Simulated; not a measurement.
**NaCaLaF6 (P3): G0W0 against the exchange fraction of its start**

How do the start's gap and the G0W0 gap of NaCaLaF6 (P3) follow the exact-exchange fraction?

Method: G0W0 on a series of starts, plane waves, PAW.

## 1. The starting structure

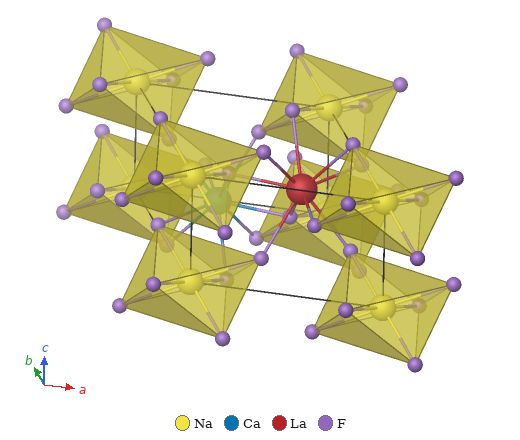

Start, viewed slightly off an axis; sodium yellow, calcium blue, lanthanum red, fluorine purple. Some periodic images of atoms are drawn too.

The cell and positions are those that the Materials Project relaxed with its own functionals (PBE, PBE+U or r2SCAN), kept fixed. Spin-orbit coupling is left out unless a step names it.

## 2. Start PBE

Now the one-shot GW correction: screening in the RPA, then the self-energy of the levels asked for. This step takes PAW set soft_1 files.

This step: G0W0 on PBE, plane waves, PAW; PAW set soft_1.

The input, input.yaml:

```yaml
crystal:
  lattice:
    - [6.1683248711, 0.0, 0.0]
    - [-3.0841624356, 5.3419260372, 0.0]
    - [0.0, 0.0, 3.787766]
  atoms:
    - { symbol: Na, position: [0.0, 0.0, 0.003997] }
    - { symbol: Ca, position: [0.33333333, 0.66666667, 0.256985] }
    - { symbol: La, position: [0.66666667, 0.33333333, 0.742299] }
    - { symbol: F, position: [0.61256, 0.917031, 0.753901] }
    - { symbol: F, position: [0.304471, 0.38744, 0.753901] }
    - { symbol: F, position: [0.082969, 0.695529, 0.753901] }
    - { symbol: F, position: [0.388879, 0.08089, 0.245005] }
    - { symbol: F, position: [0.692011, 0.611121, 0.245005] }
    - { symbol: F, position: [0.91911, 0.307989, 0.245005] }
kpoints:
  mp_grid: { grid: [3, 3, 4] }
hamiltonian:
  xc: pbe
  pseudopotentials: { kind: paw, paw: { folder: soft_1 } }
scf:
  occupations: { method: fixed }
gw:
  n_empty_bands: 520
  ecut_chi: 150.0
  qp_bands: [v3, c3]
  qp_kpoints: band_edges
  screening: { model: contour_deformation }
```

Command:

```sh
$ dft run input.yaml --threads 2 --pin off --max-ram 92160MiB --backend cuda --events-out ev --progress --plain --runs-dir out --devices 1 --max-vram 13GiB
```

Numbers of over 12 decimals in the logs are rounded to 6 here.

The program printed:

```text
GPUs: using 1 of 1 available (devices: 1).
Engine: dft, x86_64-unknown-linux-gnu
Pseudopotentials: kind: paw
Pseudopotential: Na, paw, valence charge 9, recommended cutoff 420 eV (normal), soft_1/Na.paw
Pseudopotential: Ca, paw, valence charge 10, recommended cutoff 420 eV (normal), soft_1/Ca.paw
Pseudopotential: La, paw, valence charge 11, recommended cutoff 420 eV (normal), soft_1/La.paw
Pseudopotential: F, paw, valence charge 7, recommended cutoff 420 eV (normal), soft_1/F.paw
Functional definition: PBE
  parameter kappa = 0.804
  parameter beta = 0.066725
  exchange = pbe_x(kappa = kappa, mu = beta*pi^2/3)
  correlation = pbe_c(beta = beta)
device memory: the entry about to start is reckoned to put 1.5 GiB on a device that reports 61.2 GiB free (of which the cap on the GPU budget leaves the run 13.0 GiB)
GPU FFT provider: cuFFT
GPU libraries: cuBLAS 13.8.2, cuFFT 12.4.0, cuSOLVER 12.3.4
Crystal: 9 atoms, lattice volume = 124.810 Å³
Basis set: ecut = 420 eV, 2419 PW (Γ)
Bands: 45, of which v1, the nominal top of the filled ones, is band 36 counted from 1 (35 counted from 0)
Symmetry: 3 space group operations
Space group: P3 (ITA 143), of the structure as read, at distance tolerance 5.0e-5 Å
k-points: 11 of 36 (time reversal used)
Non-local potential: Na, projectors of the file, l = 0: 3, l = 1: 2, l = 2: 1
Non-local potential: Ca, projectors of the file, l = 0: 3, l = 1: 2, l = 2: 2
Non-local potential: La, projectors of the file, l = 0: 3, l = 1: 2, l = 2: 2, l = 3: 3
Non-local potential: F, projectors of the file, l = 0: 2, l = 1: 2, l = 2: 1
PAW form: soft (Blöchl's): semilocal exchange-correlation on the pseudo side does not see the compensation charge
PAW one-centre angular grid: Na, 110 points (default); XC on 64 Gauss nodes
PAW one-centre angular grid: Ca, 110 points (default); XC on 64 Gauss nodes
PAW one-centre angular grid: La, 590 points (default); XC on 64 Gauss nodes
PAW one-centre angular grid: F, 110 points (default); XC on 64 Gauss nodes
Initial density: superposition of atomic densities (chi_scale 0.1, normalization cell, long waves kept (reshape's long-wave potential 0.01 eV rms))
Initial wavefunctions: pseudopotential atomic-orbital guess
GPU buffer pool allocated for 54675 grid points (all kernels)
GPU transforms: local potential and band sums: pruned to the plane-wave sphere, on 45×45×25
Functional: x = pbe(κ = 0.804, μ = 0.219515), c = pbe(β = 0.066725)
SCF iter   1: F=—  HF=-14428.644316 eV  |F-HF|=—  |Δ(HF+E_count)|=         —  Δρ=1.64e-1  dr2=3.42e1  ethr=3.10e-3  ⟨swp⟩=4.6  Hψ=1668  notcnv=0  defer=42
preconditioner: auto → Resta (q_TF=auto, 2.489 Å⁻¹)  ε∞=6.2  [insulator: Δε(μ)=1.536 eV  Ē_g=11.246 eV  n_scr=32 (ndim 8)  ℏωp=25.7 eV  f_vac=0.005  ε∞_Penn≈6.2]
SCF iter   2: F=—  HF=-14421.971852 eV  |F-HF|=—  |Δ(HF+E_count)|=    6.67e0  Δρ=6.81e-2  dr2=3.80e0  ethr=3.10e-3  ⟨swp⟩=4.5  Hψ=1420  notcnv=0  defer=28
SCF iter   3: F=—  HF=-14421.158375 eV  |F-HF|=—  |Δ(HF+E_count)|=   8.13e-1  Δρ=2.49e-2  dr2=9.22e-1  ethr=3.10e-3  ⟨swp⟩=3.1  Hψ=970  notcnv=0  defer=47
SCF iter   4: F=—  HF=-14420.941502 eV  |F-HF|=—  |Δ(HF+E_count)|=   2.17e-1  Δρ=7.05e-3  dr2=1.03e-1  ethr=1.28e-3  ⟨swp⟩=3.6  Hψ=1033  notcnv=0  defer=50
SCF iter   5: F=—  HF=-14420.931706 eV  |F-HF|=—  |Δ(HF+E_count)|=   9.80e-3  Δρ=3.35e-3  dr2=1.76e-2  ethr=1.43e-4  ⟨swp⟩=3.8  Hψ=968  notcnv=0  defer=55
SCF iter   6: F=—  HF=-14420.934765 eV  |F-HF|=—  |Δ(HF+E_count)|=   3.06e-3  Δρ=7.06e-4  dr2=6.68e-4  ethr=2.45e-5  ⟨swp⟩=3.7  Hψ=966  notcnv=0  defer=77
SCF iter   7: F=—  HF=-14420.935468 eV  |F-HF|=—  |Δ(HF+E_count)|=   7.04e-4  Δρ=5.42e-4  dr2=2.37e-4  ethr=9.28e-7  ⟨swp⟩=2.4  Hψ=916  notcnv=0  defer=77
SCF iter   8: F=—  HF=-14420.935447 eV  |F-HF|=—  |Δ(HF+E_count)|=   2.18e-5  Δρ=1.80e-4  dr2=4.04e-5  ethr=3.29e-7  ⟨swp⟩=2.0  Hψ=869  notcnv=0  defer=77
[...]
k-point 2: bands = [... 32 lower, 3.2273, 3.2273, 3.3624, 3.3624, 9.9491, 10.1289, 10.1796, 10.1796, ... 5 higher]
  k-point 10: bands = [... 32 lower, 3.2252, 3.3677, 3.3802, 3.4820, 10.0251, 10.1471, 10.1652, 10.1686, ... 5 higher]
--- G₀W₀: contour deformation, 6 samples at zero and on the imaginary axis and 0 off it, 36 q-points, 520 empty bands' worth ---
  eigenvalues of the whole cell's RPA ε∞ on this k-mesh (on a slab, of 1 + 4πα/V) = 2.3137, 2.3137, 2.3999; static W/v taken at q = 0 is 0.426274
  bands read: the sum over 556 bands ends inside a degenerate multiplet in 1 slot, whose members it reads at an even weight; the widest, k=0: bands 556 to 557 (counted from 1) at 1/2 each
  gw.qp_kpoints: band_edges: 11 of 11 stored k-points solved, in 1 pass; an edge of the gap read off the rows below is read off those points alone
  `?` marks the rows in doubt; gw_qp.tsv's column doubts and the gw_qp event give each row's grounds
    ik  band        ε_KS         Σx   Σc(E_QP)       V_xc       Z   E_QP_lin       E_QP  E_QP is
     0    34      3.4883   -31.5956     5.5914   -24.0859  0.7799     1.5260     1.5700  root
     0    35      3.4883   -31.5956     5.5914   -24.0859  0.7799     1.5260     1.5700  root
     0    36      3.5165   -31.7614     5.6775   -24.1524  0.7788     1.5401     1.5851  root
     0    37     10.0991   -18.9261    -8.2843   -31.8349  0.7834    15.2842    14.7235  root ?
     0    38     10.1605   -20.6276    -9.1955   -34.7657  0.7722    15.8836    15.1032  root ?
     0    39     10.1911   -20.5901    -9.1430   -34.6617  0.7731    15.8849    15.1196  root ?
     1    34      3.1593   -31.0546     5.6253   -23.4430  0.7775     1.1228     1.1730  root
     1    35      3.3182   -31.2589     5.6081   -23.6877  0.7788     1.3074     1.3552  root
     1    36      3.3514   -31.2865     5.6693   -23.6402  0.7778     1.3254     1.3745  root
     1    37     10.0228   -19.7314    -8.7327   -33.2743  0.7787    15.4907    14.8330  root ?
     1    38     10.1444   -20.5990    -9.1823   -34.7259  0.7726    15.8647    15.0889  root ?
     1    39     10.1752   -20.5271    -9.0072   -34.4338  0.7742    15.8115    15.0747  root ?
     2    34      3.2273   -31.2190     5.6947   -23.5285  0.7772     1.1809     1.2314  root
     2    35      3.3624   -31.3703     5.7286   -23.6562  0.7766     1.3268     1.3769  root
     2    36      3.3624   -31.3703     5.7286   -23.6562  0.7766     1.3268     1.3769  root
     2    37      9.9491   -20.0736    -8.9384   -33.9217  0.7774    15.5611    14.8588  root ?
     2    38     10.1289   -20.5667    -9.1566   -34.6656  0.7730    15.8400    15.0712  root ?
     2    39     10.1796   -20.4014    -9.0307   -34.3299  0.7746    15.8135    15.0774  root ?
     3    34      3.3070   -31.2830     5.6351   -23.6736  0.7783     1.2841     1.3328  root
     3    35      3.3874   -31.4680     5.6769   -23.8325  0.7779     1.3812     1.4287  root
     3    36      3.4940   -31.5713     5.6332   -23.9974  0.7790     1.5074     1.5532  root
     3    37     10.0899   -19.4824    -8.5829   -32.8150  0.7802    15.4642    14.8395  root ?
     3    38     10.1650   -20.6744    -9.2001   -34.8186  0.7720    15.8920    15.1091  root ?
     3    39     10.1913   -20.5768    -9.1285   -34.6294  0.7732    15.8776    15.1155  root ?
     4    34      3.2931   -31.2547     5.6831   -23.5864  0.7769     1.2577     1.3080  root
     4    35      3.3729   -31.3561     5.6356   -23.7561  0.7785     1.3606     1.4085  root
[...]
4    37     10.0255   -19.8271    -8.7651   -33.4177  0.7783    15.5174    14.8510  root ?
     4    38     10.1450   -20.5900    -9.1577   -34.6860  0.7728    15.8540    15.0834  root ?
[...]
9    35      3.3762   -31.2831     5.5546   -23.7756  0.7796     1.3764     1.4233  root
     9    36      3.3978   -31.4330     5.6632   -23.8174  0.7778     1.3980     1.4454  root
[...]
9    38     10.1268   -20.5463    -9.1294   -34.6116  0.7732    15.8259    15.0627  root ?
     9    39     10.1555   -20.3573    -9.0418   -34.3086  0.7752    15.8006    15.0650  root ?
    10    34      3.3677   -31.3568     5.5945   -23.8097  0.7793     1.3684     1.4151  root
    10    35      3.3802   -31.4601     5.6876   -23.8173  0.7772     1.3772     1.4250  root
    10    36      3.4820   -31.5548     5.6731   -23.9281  0.7783     1.4814     1.5284  root
    10    37     10.0251   -19.8590    -8.7765   -33.4673  0.7781    15.5262    14.8568  root ?
    10    38     10.1471   -20.6233    -9.1620   -34.7248  0.7726    15.8595    15.0867  root ?
    10    39     10.1652   -20.4659    -8.9846   -34.3463  0.7747    15.7908    15.0609  root ?
[key lines of the parts left out:]
SCF converged after 11 iterations
Free energy (F): -14420.935453 eV
Fermi energy:    3.516546 eV
```

The job ended after 27 s (1 × NVIDIA H100 80GB HBM3 (shared by 6 runs) with 2 threads of AMD EPYC 7R13 (Zen 3), shared host; peak memory 1.7 GiB; 33 s of CPU time).

Numbers from this step:

```
bands summed                                 : 556
RPA ε∞ on this mesh (eigenvalues)            : 2.314, 2.314, 2.400
plane waves in the screening matrix          : 511
q-points in the mesh                         : 36
G0W0 gap on the mesh                         : 13.14 eV
k of the valence top                         : 0, 0, 0
k of the conduction bottom                   : 0, 0, 0
starting gap on the mesh                     : 6.433 eV
Z at the valence top                         : 0.7788
Z at the conduction bottom                   : 0.7834
least direct G0W0 gap on the computed points : 13.14 eV
```

The gap on the mesh goes from 6.43 eV to 13.14 eV, a correction of +6.71 eV, though a band edge has moved to another state. The program marks an edge row as in doubt.

## 3. Start PBE with 5 % exact exchange

The share of exact exchange in the start is moved, to follow start and result together. These starts are built on PBE, whatever the semilocal base run was.

This step: G0W0 on PBE with a share 0.05 of exact exchange, plane waves, PAW; PAW set soft_1.

Changes to input.yaml since step 2:

```diff
@@ -18,3 +18,3 @@
 hamiltonian:
-  xc: pbe
+  xc: { exchange: pbe, correlation: pbe, exx: { coeff: 0.05 } }
   pseudopotentials: { kind: paw, paw: { folder: soft_1 } }
```

The program printed:

```text
GPUs: using 1 of 1 available (devices: 1).
[...]
davidson cushion auto → on  (no smearing: the cushion is to keep the highest requested band from converging to the state above it; pin scf.eigensolver.cushion to override)
[...]
GPU FFT provider: cuFFT
GPU libraries: cuBLAS 13.8.2, cuFFT 12.4.0, cuSOLVER 12.3.4
Crystal: 9 atoms, lattice volume = 124.810 Å³
Basis set: ecut = 420 eV, 2419 PW (Γ)
Bands: 45, of which v1, the nominal top of the filled ones, is band 36 counted from 1 (35 counted from 0)
Symmetry: 3 space group operations
[...]
k-points: 11 of 36 (time reversal used)
[...]
GPU buffer pool allocated for 54675 grid points (all kernels)
[...]
SCF iter   1: F=—  HF=-14427.751296 eV  |F-HF|=—  |Δ(HF+E_count)|=         —  Δρ=1.55e-1  dr2=3.03e1  ethr=1.00e-1  ⟨swp⟩=6.3  Hψ=1468  notcnv=0
[...]
2    34      2.8326   -31.2342     5.4704   -23.9686  0.7887     1.0023     1.0374  root
     2    35      2.9670   -31.3831     5.5028   -24.0959  0.7881     1.1477     1.1825  root
[...]
2    37     10.4182   -19.8708    -8.2642   -33.0470  0.7967    15.8319    15.3302  root ?
     2    38     10.6085   -20.3919    -8.4532   -33.8201  0.7929    16.1342    15.5834  root ?
[...]
9    36      3.0040   -31.4455     5.4381   -24.2565  0.7893     1.2203     1.2531  root
[...]
9    39     10.6282   -20.1025    -8.3336   -33.3536  0.7950    16.0669    15.5456  root ?
    10    34      2.9767   -31.3662     5.3729   -24.2411  0.7906     1.1921     1.2246  root
    10    35      2.9861   -31.4754     5.4667   -24.2539  0.7887     1.1983     1.2314  root
    10    36      3.0890   -31.5635     5.4495   -24.3625  0.7896     1.3049     1.3375  root
    10    37     10.4835   -19.4721    -8.0390   -32.2981  0.7984    15.7318    15.2706  root ?
    10    38     10.6271   -20.4480    -8.4586   -33.8818  0.7925    16.1560    15.6022  root ?
    10    39     10.6359   -20.1905    -8.2691   -33.3596  0.7948    16.0505    15.5359  root ?
[key lines of the parts left out:]
Free energy (F): -14421.823233 eV
Fermi energy:    3.124665 eV
```

Elapsed: 92 s, on 1 × NVIDIA H100 80GB HBM3 (shared by 6 runs) with 2 threads; peak memory 2 GiB.

This step gave:

- bands summed: 556
- RPA ε∞ on this mesh (eigenvalues): 2.231, 2.231, 2.307
- plane waves in the screening matrix: 511
- q-points in the mesh: 36
- G0W0 gap on the mesh: 13.47 eV
- k of the valence top: 0, 0, 0
- k of the conduction bottom: 0, 0, 0
- starting gap on the mesh: 7.294 eV
- Z at the valence top: 0.7900
- Z at the conduction bottom: 0.8080
- least direct G0W0 gap on the computed points: 13.47 eV

Against the run with 3×3×4 mesh, 520 empty bands, screening to 150 eV, PAW set soft_1 files on PBE, the gap moves by +0.33 eV, while the start moved by +0.86 eV.

## 4. Start PBE with 30 % exact exchange

This step: G0W0 on PBE with a share 0.3 of exact exchange, plane waves, PAW; PAW set soft_1.

Changes to input.yaml since step 3:

```diff
@@ -18,3 +18,3 @@
 hamiltonian:
-  xc: { exchange: pbe, correlation: pbe, exx: { coeff: 0.05 } }
+  xc: { exchange: pbe, correlation: pbe, exx: { coeff: 0.3 } }
   pseudopotentials: { kind: paw, paw: { folder: soft_1 } }
```

The program printed:

```text
GPUs: using 1 of 1 available (devices: 1).
[...]
GPU FFT provider: cuFFT
GPU libraries: cuBLAS 13.8.2, cuFFT 12.4.0, cuSOLVER 12.3.4
Crystal: 9 atoms, lattice volume = 124.810 Å³
Basis set: ecut = 420 eV, 2419 PW (Γ)
Bands: 45, of which v1, the nominal top of the filled ones, is band 36 counted from 1 (35 counted from 0)
Symmetry: 3 space group operations
[...]
k-points: 11 of 36 (time reversal used)
[...]
1    34      0.7336   -31.1428     4.5209   -26.0932  0.8332     0.2033     0.2050  root
     1    35      0.9112   -31.3391     4.4845   -26.3593  0.8343     0.4145     0.4159  root
[...]
10    36      1.0674   -31.6006     4.5412   -26.5788  0.8338     0.5854     0.5868  root
    10    37     12.7065   -15.4224    -5.2720   -23.5192  0.8669    15.5784    15.5311  root
    10    38     13.0057   -16.5819    -5.5806   -25.2760  0.8634    16.1813    16.1192  root
    10    39     13.0062   -15.9082    -5.3130   -24.1634  0.8663    16.0012    15.9483  root
[key lines of the parts left out:]
Free energy (F): -14426.625622 eV
Fermi energy:    1.106186 eV
```

Elapsed: 2 min, on 1 × NVIDIA H100 80GB HBM3 (shared by 6 runs) with 2 threads; peak memory 1.9 GiB; 2.7 min of CPU time.

Numbers from this step:

| Property | Result |
| --- | --- |
| bands summed | 556 |
| RPA ε∞ on this mesh (eigenvalues) | 1.937, 1.937, 1.984 |
| plane waves in the screening matrix | 511 |
| G0W0 gap on the mesh | 11.87 eV |
| k of the valence top | 0, 0, 0 |
| k of the conduction bottom | 0, 0, 0 |
| starting gap on the mesh | 10.77 eV |
| least direct G0W0 gap on the computed points | 11.87 eV |

Against the run with 3×3×4 mesh, 520 empty bands, screening to 150 eV, PAW set soft_1 files on PBE with 5 % exact exchange, the gap moves by −1.60 eV, while the start moved by +3.47 eV.

## 5. Start PBE with 35 % exact exchange

This step: G0W0 on PBE with a share 0.35 of exact exchange, plane waves, PAW; PAW set soft_1.

Changes to input.yaml since step 4:

```diff
@@ -18,3 +18,3 @@
 hamiltonian:
-  xc: { exchange: pbe, correlation: pbe, exx: { coeff: 0.3 } }
+  xc: { exchange: pbe, correlation: pbe, exx: { coeff: 0.35 } }
   pseudopotentials: { kind: paw, paw: { folder: soft_1 } }
```

The program printed:

```text
GPUs: using 1 of 1 available (devices: 1).
[...]
GPU FFT provider: cuFFT
GPU libraries: cuBLAS 13.8.2, cuFFT 12.4.0, cuSOLVER 12.3.4
Crystal: 9 atoms, lattice volume = 124.810 Å³
Basis set: ecut = 420 eV, 2419 PW (Γ)
Bands: 45, of which v1, the nominal top of the filled ones, is band 36 counted from 1 (35 counted from 0)
Symmetry: 3 space group operations
[...]
k-points: 11 of 36 (time reversal used)
[...]
1    34      0.3176   -31.1567     4.3754   -26.5473  0.8402     0.0834     0.0837  root
     1    35      0.4991   -31.3506     4.3363   -26.8127  0.8413     0.2972     0.2975  root
[...]
10    36      0.6538   -31.6069     4.3914   -27.0295  0.8408     0.4676     0.4678  root
    10    37     13.0852   -14.0722    -4.7871   -21.0914  0.8770    15.3416    15.3174  root
    10    38     13.3606   -11.5094    -4.0331   -17.1776  0.8869    15.0069    14.9957  root
    10    39     13.4091   -14.2313    -4.8663   -21.3717  0.8765    15.7090    15.6832  root
[key lines of the parts left out:]
Free energy (F): -14427.650418 eV
Fermi energy:    0.692706 eV
```

It took 1.9 min on 1 × NVIDIA H100 80GB HBM3 (shared by 6 runs) with 2 threads; peak memory 2 GiB.

Numbers from this step:

```
bands summed                                 : 556
RPA ε∞ on this mesh (eigenvalues)            : 1.894, 1.894, 1.938
plane waves in the screening matrix          : 511
G0W0 gap on the mesh                         : 12.02 eV
k of the valence top                         : 0, 0, 0
k of the conduction bottom                   : 0, 0, 0
starting gap on the mesh                     : 11.36 eV
least direct G0W0 gap on the computed points : 12.02 eV
```

Against the run with 3×3×4 mesh, 520 empty bands, screening to 150 eV, PAW set soft_1 files on PBE with 30 % exact exchange, the gap moves by +0.15 eV, while the start moved by +0.59 eV.

[end of part 1 of 2]

[Paths, hosts, dates, memory and timing lines, banners, echoed tables and standing remarks are left out of the program output.]

[Logs are printed without paths, hosts, clocks, repeated set-up lines and the standing remarks that a program may print on its own settings, such as how far it seeks lower states.]

[Runs of the session that timed out or met a known fault of the program may be left out.]

[Cells called generated may have been cut or substituted from an entry of the Crystallography Open Database or the Materials Project.]

[Hosts, paths, dates, database ids (printed as entryN), source tags and the programs' standing remarks are cut or masked in the printed files.]
